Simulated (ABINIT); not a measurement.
# Band structure of LiBr

LiBr, cubic, space group Fm3̄m (No. 225), a = 5.501 Å. The plot shows bands taken from a PBE calculation by ABINIT (a plane-wave cutoff of 898 eV). Dots are the computed points. Zero is the top of the valence band.

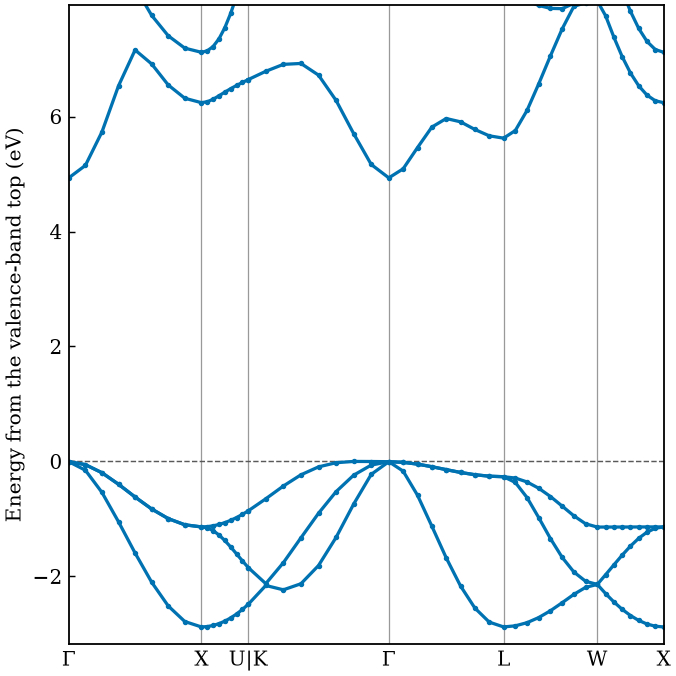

On the lines shown, the highest filled state is between Γ and K (about 25 % of the way from Γ), the lowest empty one at Γ. The gap is 4.93 eV, only 5 meV less than the smallest vertical one. The uppermost set of filled bands, three in number, spans 2.9 eV on these lines. PBE as a rule gives too small a gap, so the measured one is probably larger. The run leaves out spin–orbit coupling, which splits some of these bands by up to a few tenths of an eV.

| point | highest filled (eV) | lowest empty (eV) | difference (eV) |
| --- | --- | --- | --- |
| Γ | 0.00 | 4.93 | 4.94 |
| X | −1.14 | 6.24 | 7.38 |
| U | −0.86 | 6.64 | 7.50 |
| K | −0.86 | 6.64 | 7.50 |
| L | −0.27 | 5.62 | 5.89 |
| W | −1.14 | 8.01 | 9.15 |

Some of these levels lie outside the frame of the plot.

Measured cost of this study's runs, whether or not they are used above (ABINIT, PBE, LiBr, 2 atoms, cutoff 33 Ha), all on 1 thread of Arm Neoverse V1, shared host:

| run | k-mesh | wall time |
| --- | --- | --- |
| SCF | 6×6×6 | 14 s |
| bands | – | 21 s |

Each time is that of one step. Some steps read the files of earlier runs, which need not all be listed here.
